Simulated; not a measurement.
# How the atoms sit in NaMgF₃

NaMgF₃ in the trigonal space group R3̄c, a = 5.449 Å and c = 13.424 Å. Cell and atoms were relaxed with PBEsol.

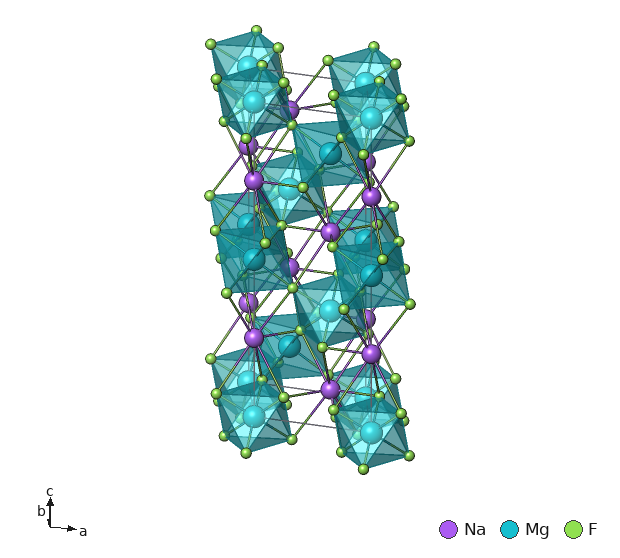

The Mg atoms sit inside the shaded polyhedra. The frame is the conventional cell. Atoms beyond the cell are drawn where they complete the neighbours of those inside.

Around each Na lie nine F, three at 2.27 Å and six at 2.77 Å. Around each Mg lie six F, at the corners of an octahedron, 1.98 Å away. The MgF₆ octahedra share corners with one another. Each F is bound to two Mg and three Na. Taken together, the bonds run through the whole crystal in three dimensions.

With 6 formula units in a cell of 345.2 Å³ the density is 3.01 g/cm³.

Cost of the run (cell relaxation, PBEsol, NaMgF3, 10 atoms, k-mesh 6×6×6, cutoff 420 eV): 14 s of wall time on 4 threads of Intel Xeon Platinum 8488C (Sapphire Rapids), shared host.
